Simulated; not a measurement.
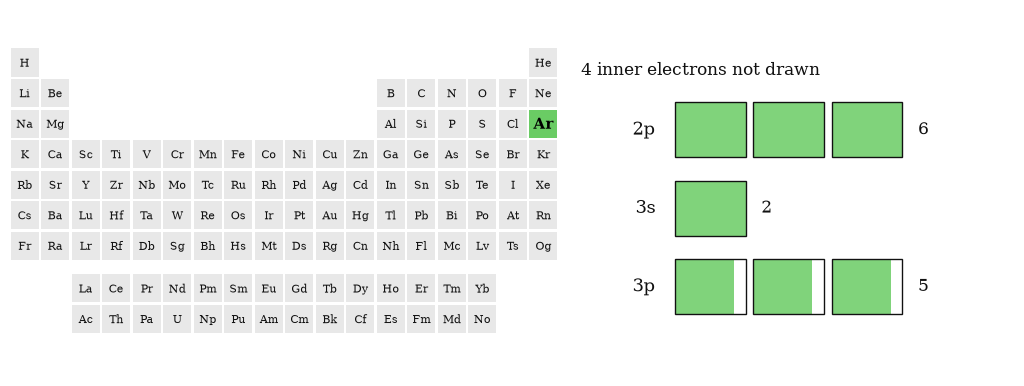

*Left, the place of argon in the periodic table; right, the outer shells as the input fills them: a box for each of the 2l + 1 orbitals, shaded by the share of the shell that is filled, with the electron count at the right.*

Run report: Ar⁺, atomic calculation

System: Ar⁺ (Z = 18, 17 electrons) in the configuration [Ne] 3s2 3p5 (high spin).
Method: scalar-relativistic Kohn-Sham, LDA (Slater exchange, Perdew-Wang correlation), spin-polarised, spherical densities, point nucleus (the in-house radial solver).

## Input
```
Z 18
configuration [Ne] 3s2 3p5
relativity scalar-relativistic
functional lda,pw
spin polarised
nucleus point
c 137.035999084
```

Energies in input and log are in hartree, lengths in bohr.

Hardware: 1 thread of Intel Xeon @ 2.50GHz, 149 GiB of memory available, shared host.

Launched within a batch (the task file carries these settings):
```bash
python <driver script> task.json out
```

## Log
```
1s      1   1.0000        -114.82663060
2s      1   1.0000         -11.38933247
2p      1   3.0000          -8.96301472
3s      1   1.0000          -1.36384173
3p      1   3.0000          -0.83218188
1s      2   1.0000        -114.81805768
2s      2   1.0000         -11.38030751
2p      2   3.0000          -8.95182377
3s      2   1.0000          -1.32599960
3p      2   2.0000          -0.79738647
Etot -527.2241379149016
Ekin 529.6258028370199
Encl -1251.5192485479836
Eh 223.62048242364787
Exc -28.95117462758582
err 1.1264691288679928e-09
it 14
```

## Orbitals

| orbital | occupation | energy (eV) | ⟨r⟩ (bohr) | outer maximum (bohr) |
| --- | --- | --- | --- | --- |
| 1s up | 1 | −3124.6 | 0.08595 | 0.0562 |
| 1s down | 1 | −3124.4 | 0.08594 | 0.0562 |
| 2s up | 1 | −309.920 | 0.4156 | 0.339 |
| 2s down | 1 | −309.674 | 0.4154 | 0.340 |
| 2p up | 3 | −243.896 | 0.3773 | 0.281 |
| 2p down | 3 | −243.592 | 0.3772 | 0.281 |
| 3s up | 1 | −37.112 | 1.367 | 1.16 |
| 3s down | 1 | −36.082 | 1.373 | 1.16 |
| 3p up | 3 | −22.645 | 1.547 | 1.26 |
| 3p down | 2 | −21.698 | 1.561 | 1.26 |

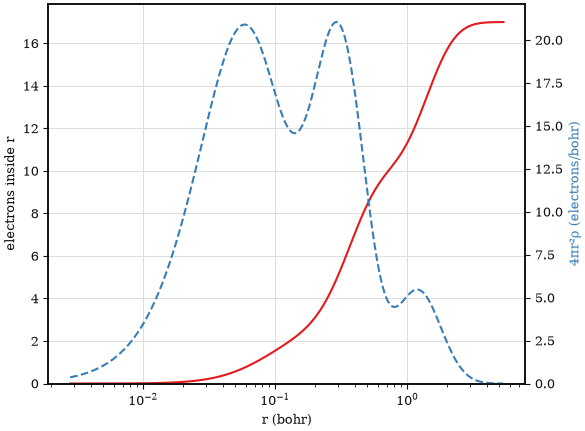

*The number of electrons inside radius r (solid) and the radial density 4πr²ρ (dashed).*

The count levels off at 17 electrons. Half of them lie within 0.506 bohr, 90 % within 1.86 bohr and 99 % within 3.01 bohr. The radial density has minima at 0.141 and 0.800 bohr, where the count stands at 2.2 and 10.4; these part the shells that the density resolves.

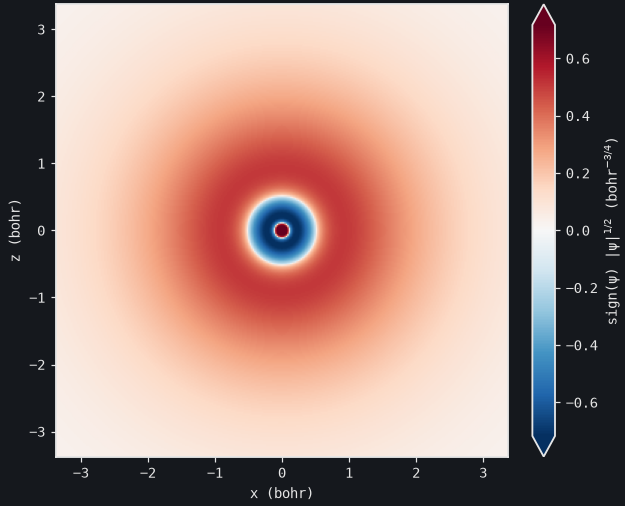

*The 3s orbital of down spin. The radial function comes from the spherical calculation and is multiplied by a real spherical harmonic; the overall sign is chosen so that the largest lobe of P(r) is positive; at the scalar-relativistic level it is the large component. In the xz plane through the nucleus, the colour gives the signed square root of ψ.*

It has no angular node and 2 radial nodes, at r = 0.114 and 0.516 bohr. The outermost maximum of P² lies at 1.16 bohr, ⟨r⟩ = 1.37 bohr, 90 % of the charge lies within 2.07 bohr, and the eigenvalue is −36.1 eV, with 1 electron in the shell for this spin.

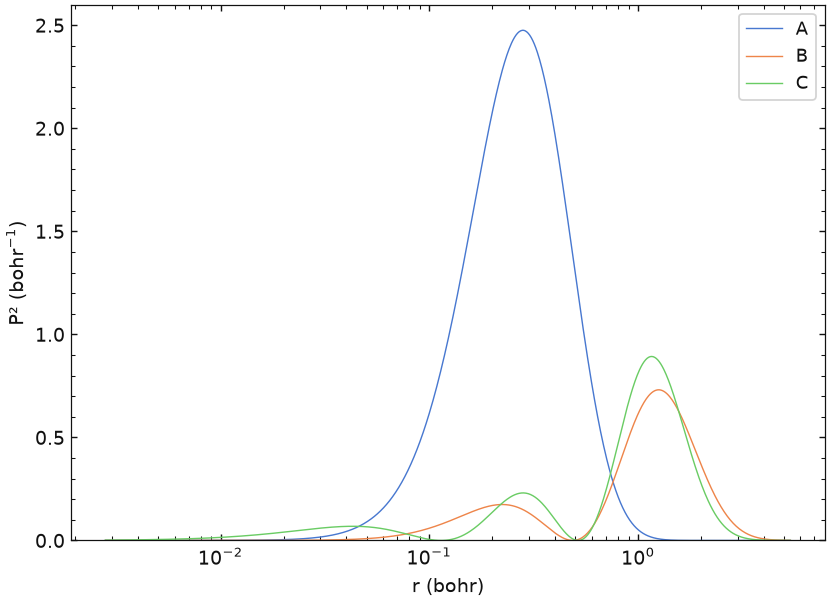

*The radial probability densities P² of 2p up, 3p up and 3s up.*

A is 2p up; B is 3p up; C is 3s up. 2p up: outer maximum at 0.281 bohr, ⟨r⟩ = 0.377 bohr, 0 nodes, eigenvalue −243.9 eV; 3s up: outer maximum at 1.16 bohr, ⟨r⟩ = 1.37 bohr, 2 nodes, eigenvalue −37.1 eV; 3p up: outer maximum at 1.26 bohr, ⟨r⟩ = 1.55 bohr, 1 node, eigenvalue −22.6 eV.

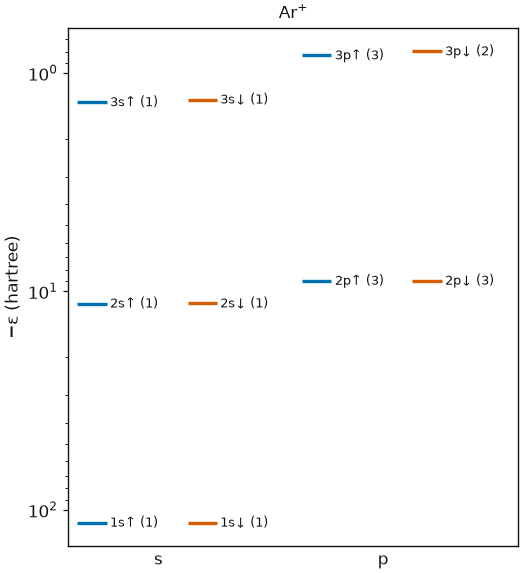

*All occupied levels, on a logarithmic scale of binding energy, are drawn by angular momentum (occupations in brackets, up spins at the left of each column and down spins at the right).*

The highest occupied level is 3p down at −0.797 hartree. The highest 6 occupied levels, from the top down, are 3p down (−0.797 hartree), 3p up (−0.832 hartree), 3s down (−1.33 hartree), 3s up (−1.36 hartree), 2p down (−8.95 hartree), 2p up (−8.96 hartree). The largest exchange splitting (down less up) among the shells drawn in both spins is that of 3s, 0.0378 hartree. The measured ionisation energy (NIST) is 27.6 eV; minus the highest level, 21.7 eV, lies 21 % below it, as is usual for a semilocal functional, whose potential decays too fast.

## Key numbers

- outcome: converged
- total energy: −527.224138 hartree
- kinetic energy: 529.625803 hartree
- electron–nucleus energy: −1251.5192 hartree
- Hartree energy: 223.620482 hartree
- exchange–correlation energy: −28.951175 hartree
- radius at density 0.001 e/bohr³: 3.44 bohr
- SCF iterations: 14

Run time: the run behind this took 0.18 s of wall time on one thread of Intel Xeon Platinum 8259CL. The machine was shared with other jobs, which can slow a run.
